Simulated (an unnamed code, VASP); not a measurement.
## Cross-check of YSi between VASP and the unnamed code

One calculation is typed for both programs; each brings its own data sets and cutoff. How far apart do they land?

Method: plane waves, with VASP 6.6.1 beside it; relaxation of cell and atoms at r2SCAN with rVV10, in the unnamed code.

## 1. The starting structure

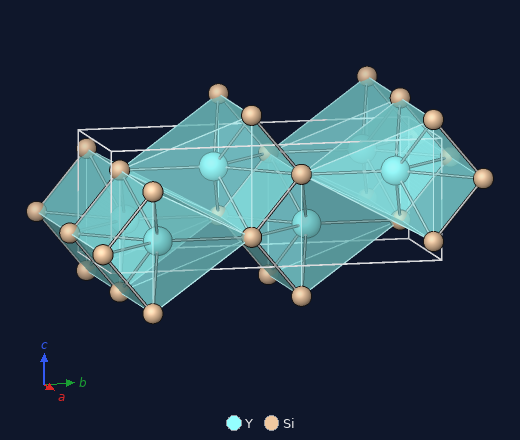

Start, viewed slightly off an axis; yttrium teal, silicon light orange. This picture shows the conventional cell, with its axes. Some periodic images of atoms are drawn too.

Coordinates:

```cif
data_structure
_symmetry_space_group_name_H-M 'Cmcm'
_symmetry_Int_Tables_number 63
_cell_length_a 4.2866
_cell_length_b 10.5675
_cell_length_c 3.8337
_cell_angle_alpha 90.000
_cell_angle_beta 90.000
_cell_angle_gamma 90.000
_cell_volume 173.66
loop_
_atom_site_label
_atom_site_type_symbol
_atom_site_symmetry_multiplicity
_atom_site_Wyckoff_symbol
_atom_site_fract_x
_atom_site_fract_y
_atom_site_fract_z
_atom_site_occupancy
Y1 Y 4 c 0.50000 0.35937 0.75000 1
Si1 Si 4 c 0.50000 0.07552 0.75000 1
```

## 2. VASP: relaxation of cell and atoms, r2SCAN with rVV10

The relaxed volume is the usual yardstick between codes: its relative difference is about their pressure difference at one cell divided by the bulk modulus.

Lines of VASP's logs that name or quote its potential files are left out.

INCAR

```
SYSTEM = YSi
PREC = Accurate
ENCUT = 520
EDIFF = 1E-06
NELM = 100
ISMEAR = -1
SIGMA = 0.05
LREAL = .FALSE.
ALGO = Normal
METAGGA = R2SCAN
LUSE_VDW = .TRUE.
IVDW_NL = 2
BPARAM = 11.95
CPARAM = 0.0093
LASPH = .TRUE.
NBANDS = 21
LORBIT = 11
LWAVE = .FALSE.
LCHARG = .FALSE.
KPAR = 4
IBRION = 2
NSW = 60
ISIF = 3
EDIFFG = -0.01
```

POSCAR

```
YSi
1.0
    2.1432990152     -5.2837738283      0.0000000000
    2.1432990152      5.2837738283      0.0000000000
    0.0000000000      0.0000000000      3.8336549400
Y Si
2 2
Direct
    0.1406278200      0.8593721800      0.2500000000
    0.8593721800      0.1406278200      0.7500000000
    0.4244761200      0.5755238800      0.2500000000
    0.5755238800      0.4244761200      0.7500000000
```

KPOINTS

```
Automatic mesh
0
Gamma
5 5 5
0 0 0
```

The projector-augmented-wave data sets are Y_sv and Si (PBE family, release 64).

The run is started by

```sh
$ mpirun -np 4 vasp_std
```

Numbers of over 12 decimals in the logs are rounded to 6 here.

What it wrote:

```text
[banner, memory and clock lines left out]
running    4 mpi-ranks, on    1 nodes
 distrk:  each k-point on    1 cores,    4 groups
 distr:  one band on    1 cores,    1 groups

 POSCAR found type information on POSCAR Y Si
 POSCAR found :  2 types and       4 ions
|                                                                             |
|               ----> ADVICE to this user running VASP <----                  |
|                                                                             |
|     You have switched on vdW-DFT.                                           |
|     This routine was written and supplied by Jiri Klimes. We recommend      |
|     that you carefully read and cite the following publications:            |
|       J. Klimes, D.R. Bowler, A. Michelides                                 |
|          J. Phys.: Cond Matt. 22 022201 (2010)                              |
|       J. Klimes, D.R. Bowler, A. Michelides                                 |
|          Phys. Rev. B. 83, 195131 (2011)                                    |
|     and references therein.                                                 |
|                                                                             |

|                                                                             |
|               ----> ADVICE to this user running VASP <----                  |
|                                                                             |
|     You enforced a specific xc type in the INCAR file but a different       |
|     [... a line on the potential file left out ...]
|     I HOPE YOU KNOW WHAT YOU ARE DOING!                                     |
|                                                                             |

 LDA part: xc-table for (None), standard interpolation
 POSCAR, INCAR and KPOINTS ok, starting setup
 FFT: planning ... GRIDC
 FFT: planning ... GRID_SOFT
 FFT: planning ... GRID
 WAVECAR not read
 entering main loop
       N       E                     dE             d eps       ncg     rms          rms(c)
Total rVV10 correction in eV:      0.5344672    32.7904247
Total rVV10 correction in eV:      0.5344672    32.7904247
Total rVV10 correction in eV:      0.5344672    32.7904247
Total rVV10 correction in eV:      0.5344672    32.7904247
DAV:   1     0.848031733412E+02    0.84803E+02   -0.15027E+04  1134   0.138E+03
DAV:   2    -0.579332285330E+02   -0.14274E+03   -0.13776E+03  1373   0.299E+02
DAV:   3    -0.689804898734E+02   -0.11047E+02   -0.10846E+02  2069   0.510E+01
DAV:   4    -0.694814491037E+02   -0.50096E+00   -0.49809E+00  1485   0.109E+01
DAV:   5    -0.694969200891E+02   -0.15471E-01   -0.15465E-01  1657   0.176E+00    0.412E+01
Total rVV10 correction in eV:      0.5234795    32.7904246
Total rVV10 correction in eV:      0.5234795    32.7904246
Total rVV10 correction in eV:      0.5234795    32.7904246
Total rVV10 correction in eV:      0.5234795    32.7904246
DAV:   6    -0.613526111337E+02    0.81443E+01   -0.53504E+00  1618   0.130E+01    0.271E+01
Total rVV10 correction in eV:      0.5192652    32.7904246
Total rVV10 correction in eV:      0.5192652    32.7904246
Total rVV10 correction in eV:      0.5192652    32.7904246
Total rVV10 correction in eV:      0.5192652    32.7904246
DAV:   7    -0.613286835658E+02    0.23928E-01   -0.30552E+00  1342   0.897E+00    0.676E+00
Total rVV10 correction in eV:      0.5193116    32.7904246
Total rVV10 correction in eV:      0.5193116    32.7904246
Total rVV10 correction in eV:      0.5193116    32.7904246
Total rVV10 correction in eV:      0.5193116    32.7904246
DAV:   8    -0.612530203501E+02    0.75663E-01   -0.41671E-01  1445   0.292E+00    0.163E+00
Total rVV10 correction in eV:      0.5198160    32.7904246
Total rVV10 correction in eV:      0.5198160    32.7904246
Total rVV10 correction in eV:      0.5198160    32.7904246
Total rVV10 correction in eV:      0.5198160    32.7904246
DAV:   9    -0.612394776941E+02    0.13543E-01   -0.96911E-02  1372   0.157E+00    0.432E-01
Total rVV10 correction in eV:      0.5198794    32.7904246
Total rVV10 correction in eV:      0.5198794    32.7904246
Total rVV10 correction in eV:      0.5198794    32.7904246
Total rVV10 correction in eV:      0.5198794    32.7904246
DAV:  10    -0.612394246045E+02    0.53090E-04   -0.38029E-03  1470   0.386E-01    0.122E-01
Total rVV10 correction in eV:      0.5198902    32.7904246
Total rVV10 correction in eV:      0.5198902    32.7904246
Total rVV10 correction in eV:      0.5198902    32.7904246
Total rVV10 correction in eV:      0.5198902    32.7904246
DAV:  11    -0.612394764300E+02   -0.51826E-04   -0.20292E-04  1749   0.968E-02    0.294E-02
Total rVV10 correction in eV:      0.5199040    32.7904246
[...]
Total rVV10 correction in eV:      0.5183700    32.7904246
   4 F= -.61242562E+02 E0= -.61231827E+02  d E =-.324258E-03
[...]
5 F= -.61242566E+02 E0= -.61231809E+02  d E =-.328494E-03
[...]
6 F= -.61242567E+02 E0= -.61231814E+02  d E =-.329337E-03
[...]
7 F= -.61242565E+02 E0= -.61231822E+02  d E =-.327872E-03
[...]
8 F= -.61242567E+02 E0= -.61231820E+02  d E =-.329234E-03
 curvature:  -0.46 expect dE=-0.547E-04 dE for cont linesearch -0.381E-05
 ZBRENT: accuracy reached
 trial: gam= 0.26106 g(F)=  0.293E-04 g(S)=  0.883E-04 ort =-0.856E-04 (trialstep = 0.940E+00)
 search vector abs. value=  0.134E-03
 bond charge predicted
       N       E                     dE             d eps       ncg     rms          rms(c)
Total rVV10 correction in eV:      0.5182994    32.7904246
Total rVV10 correction in eV:      0.5182994    32.7904246
Total rVV10 correction in eV:      0.5182994    32.7904246
Total rVV10 correction in eV:      0.5182994    32.7904246
DAV:   1    -0.612426348822E+02   -0.67810E-04   -0.76779E-03  1134   0.637E-01    0.107E-01
Total rVV10 correction in eV:      0.5182319    32.7904246
Total rVV10 correction in eV:      0.5182319    32.7904246
Total rVV10 correction in eV:      0.5182319    32.7904246
Total rVV10 correction in eV:      0.5182319    32.7904246
DAV:   2    -0.612426262901E+02    0.85922E-05   -0.50687E-04  1407   0.147E-01    0.412E-02
Total rVV10 correction in eV:      0.5181827    32.7904246
Total rVV10 correction in eV:      0.5181827    32.7904246
Total rVV10 correction in eV:      0.5181827    32.7904246
Total rVV10 correction in eV:      0.5181827    32.7904246
DAV:   3    -0.612426048016E+02    0.21489E-04   -0.53717E-05  1475   0.502E-02    0.207E-02
Total rVV10 correction in eV:      0.5181660    32.7904246
Total rVV10 correction in eV:      0.5181660    32.7904246
Total rVV10 correction in eV:      0.5181660    32.7904246
Total rVV10 correction in eV:      0.5181660    32.7904246
DAV:   4    -0.612426046022E+02    0.19934E-06   -0.12720E-05  1818   0.212E-02    0.145E-02
Total rVV10 correction in eV:      0.5181655    32.7904246
Total rVV10 correction in eV:      0.5181655    32.7904246
Total rVV10 correction in eV:      0.5181655    32.7904246
Total rVV10 correction in eV:      0.5181655    32.7904246
DAV:   5    -0.612426057149E+02   -0.11127E-05   -0.91518E-07   879   0.655E-03    0.494E-03
Total rVV10 correction in eV:      0.5181645    32.7904246
Total rVV10 correction in eV:      0.5181645    32.7904246
Total rVV10 correction in eV:      0.5181645    32.7904246
Total rVV10 correction in eV:      0.5181645    32.7904246
DAV:   6    -0.612426063325E+02   -0.61753E-06   -0.39937E-07   657   0.407E-03
Total rVV10 correction in eV:      0.5181646    32.7904246
Total rVV10 correction in eV:      0.5181646    32.7904246
Total rVV10 correction in eV:      0.5181646    32.7904246
Total rVV10 correction in eV:      0.5181646    32.7904246
Total rVV10 correction in eV:      0.5181645    32.7904246
Total rVV10 correction in eV:      0.5181645    32.7904246
Total rVV10 correction in eV:      0.5181645    32.7904246
Total rVV10 correction in eV:      0.5181645    32.7904246
   9 F= -.61242606E+02 E0= -.61231886E+02  d E =-.397753E-04
 trial-energy change:   -0.000040  1 .order   -0.000040   -0.000090    0.000010
 step:   0.8488(harm=  0.8488)  dis= 0.00074  next Energy=   -61.242607 (dE=-0.404E-04)
 reached required accuracy - stopping structural energy minimisation
```

From OUTCAR (step 2):

```text
ion  position               nearest neighbor table
   1  0.141  0.859  0.250-   4 2.96   4 2.96   4 2.96   4 2.96   3 3.00   3 3.13   3 3.13   2 3.54
                             2 3.54   2 3.69   2 3.69   2 3.69   2 3.69
   2  0.859  0.141  0.750-   3 2.96   3 2.96   3 2.96   3 2.96   4 3.00   4 3.13   4 3.13   1 3.54
                             1 3.54   1 3.69   1 3.69   1 3.69   1 3.69
   3  0.424  0.576  0.250-   4 2.49   4 2.49   2 2.96   2 2.96   2 2.96   2 2.96   1 3.00   1 3.13
                             1 3.13
   4  0.576  0.424  0.750-   3 2.49   3 2.49   1 2.96   1 2.96   1 2.96   1 2.96   2 3.00   2 3.13
                             2 3.13

  LATTYP: Found a base centered orthorhombic cell.
 ALAT       =     4.2865980304
 B/A-ratio  =     2.4652527673
 C/A-ratio  =     0.8943350678

 Subroutine GETGRP returns: Found  8 space group operations
 (whereof  4 operations were pure point group operations)

The static configuration has the point symmetry C_2h.
 The point group associated with its full space group is D_2h.

 Found     27 irreducible k-points:

   k-points           NKPTS =     27   k-points in BZ     NKDIM =     27   number of bands    NBANDS=     21

   dimension x,y,z NGX =    42 NGY =   42 NGZ =   30
   dimension x,y,z NGXF=    84 NGYF=   84 NGZF=   60

   ENCUT  =  520.0 eV  38.22 Ry    6.18 a.u.  10.60 10.60  7.13*2*pi/ulx,y,z

   NELECT =      30.0000    total number of electrons

 k-points in reciprocal lattice and weights: Automatic mesh
   0.00000000  0.00000000  0.00000000       0.008
   0.20000000  0.00000000  0.00000000       0.032
   0.40000000  0.00000000  0.00000000       0.032
   0.20000000  0.20000000  0.00000000       0.016
   0.40000000  0.20000000  0.00000000       0.032
  -0.40000000  0.20000000  0.00000000       0.032
  -0.20000000  0.20000000  0.00000000       0.016
   0.40000000  0.40000000  0.00000000       0.016
  -0.40000000  0.40000000  0.00000000       0.016
[...]
0.40000000  0.40000000  0.40000000       0.032
  -0.40000000  0.40000000  0.40000000       0.032

 average (electrostatic) potential at core
       1 -38.8300       2 -38.8300       3 -86.3476       4 -86.3476

 E-fermi :   5.5301

 k-point     1 :       0.0000    0.0000    0.0000
  band No.  band energies     occupation
    ...
     10      -0.7102      2.00000
     11       2.6267      2.00000
     12       3.0853      2.00000
     13       3.7433      2.00000
     14       4.3065      2.00000
     15       5.9273      0.00071
     16       6.4100      0.00000
     17       7.5548      0.00000
     18       8.3728      0.00000
     19       8.4649      0.00000
    ...

 k-point     2 :       0.2000    0.0000    0.0000
  band No.  band energies     occupation
    ...
     10      -0.5010      2.00000
     11       1.6184      2.00000
     12       3.5118      2.00000
     13       3.6504      2.00000
     14       4.1274      2.00000
     15       5.9535      0.00042
     16       6.6816      0.00000
     17       6.8793      0.00000
     18       7.2919      0.00000
     19       8.1754      0.00000
    ...

 k-point     3 :       0.4000    0.0000    0.0000
  band No.  band energies     occupation
    ...
     10      -0.1753      2.00000
     11       1.1863      2.00000
     12       2.8295      2.00000
     13       3.1208      2.00000
     14       3.8157      2.00000
     15       6.1626      0.00001
     16       6.6082      0.00000
     17       6.8572      0.00000
     18       7.7761      0.00000
     19       8.2347      0.00000
    ...

  Total        0.0267528      0.0035556     -0.0203153      0.0000000     -0.0000000      0.0000000
  in kB        0.4961245      0.0659382     -0.3767426      0.0000000     -0.0000000      0.0000000
  external PRESSURE =       0.0617734 kB  Pullay stress =       0.0000000 kB

  energy-cutoff  :      520.00
  volume of cell :       86.39
      direct lattice vectors                 reciprocal lattice vectors
     2.131481957 -5.260620367  0.000000000     0.234578575 -0.095045824 -0.000000000
     2.131481957  5.260620367 -0.000000000     0.234578575  0.095045824  0.000000000
     0.000000000 -0.000000000  3.852475935     0.000000000  0.000000000  0.259573328

 POSITION                                       TOTAL-FORCE (eV/Angst)
 -----------------------------------------------------------------------------------
      2.13148      3.78408      0.96312         0.000000      0.004180     -0.000000
      2.13148     -3.78408      2.88936         0.000000     -0.004180      0.000000
      2.13148      0.79690      0.96312         0.000000      0.002682     -0.000000
      2.13148     -0.79690      2.88936         0.000000     -0.002682      0.000000
 -----------------------------------------------------------------------------------
    total drift:                                0.000000      0.000000      0.000000

  FREE ENERGIE OF THE ION-ELECTRON SYSTEM (eV)
  ---------------------------------------------------
  free  energy   TOTEN  =       -61.2426063325 eV

  energy  without entropy=      -61.2211657590  energy(sigma->0) =      -61.23188605

 reached required accuracy - stopping structural energy minimisation

 total charge
# of ion       s       p       d       f       tot
--------------------------------------------------
    1        2.171   6.384   1.020   0.029   9.604
    2        2.171   6.384   1.020   0.029   9.604
    3        0.754   0.934   0.000   0.000   1.688
    4        0.754   0.934   0.000   0.000   1.688
--------------------------------------------------
tot          5.851  14.635   2.040   0.057  22.584

[... 3 further parts left out ...]
```

CONTCAR:

```
YSi
   1.00000000000000
     2.1314819573798873   -5.2606203667006408    0.0000000000000000
     2.1314819573798873    5.2606203667006408   -0.0000000000000000
     0.0000000000000000   -0.0000000000000000    3.8524759350666651
  Y               Si
     2     2
Direct
     0.1403389613330516    0.8596610386669484    0.2500000000000000
     0.8596610386669484    0.1403389613330516    0.7500000000000000
     0.4242581653112608    0.5757418346887392    0.2500000000000000
     0.5757418346887392    0.4242581653112608    0.7500000000000000
```

(Part 1 of 2 ends here.)

[Lines on the potential files, build, host, timing and source positions are cut from VASP's logs without a mark.]

[Logs are printed without paths, hosts, clocks, repeated set-up lines and the standing remarks that a program may print on its own settings, such as how far it seeks lower states.]

[Hosts, paths, dates, database ids (printed as entryN), source tags and the programs' standing remarks are cut or masked in the printed files.]
